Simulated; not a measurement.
# Surface bands of ZrGeTe(001)

A slab of ZrGeTe (space group P4/nmm) with (001) faces, 10 atomic planes thick (a = 3.866 Å in the plane). The left map weighs each state by its share in the outer layers of one face and the vacuum above them, the right one by its share in a slice in the middle. Computed with LDA (a plane-wave cutoff of 420 eV and 8 × 8 × 1 k-points). Zero is the Fermi level.

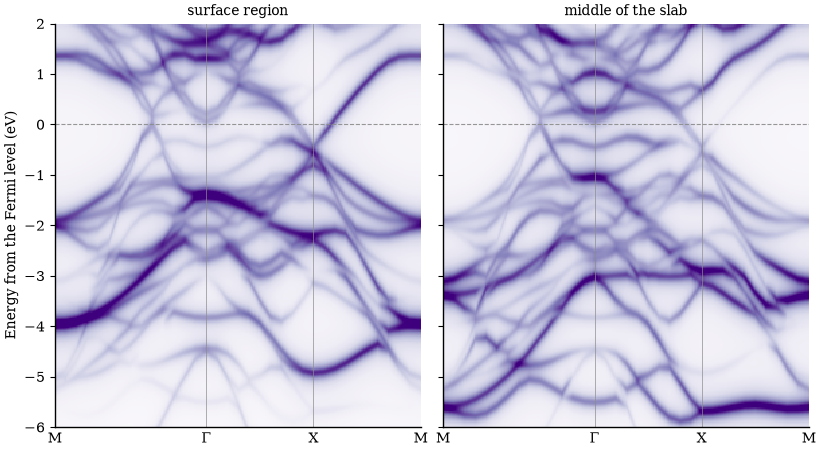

Some levels have almost nothing in the middle of the slab. At the labelled points these stand out:

| point | energy (eV) | weight in the two outer regions (%) | weight in the middle region (%) |
| --- | --- | --- | --- |
| M | −3.96 | 100 | 0 |
| Γ | 1.31 | 97 | 1 |
| X | −2.20 | 93 | 0 |

That is how surface states and resonances show up in a slab. For comparison, half of all levels shown have more than 34 % of their weight in the outer regions and more than 22 % in the middle one. In a film of 10 planes other surface states can reach the middle too and so miss this list.

For this picture levels are drawn 180 meV wide (full width at half height), and joined by number between the computed points, so a crossing can look like a narrow gap; dark means much weight. Each panel has its own colour scale. The run has no spin–orbit coupling, which matters for Te.

Run time: 48 s on 4 threads of Arm Neoverse V1, shared host (SCF, states at listed k-points and DOS, LDA, ZrGeTe, 12 atoms, k-mesh 8×8×1, cutoff 420 eV).
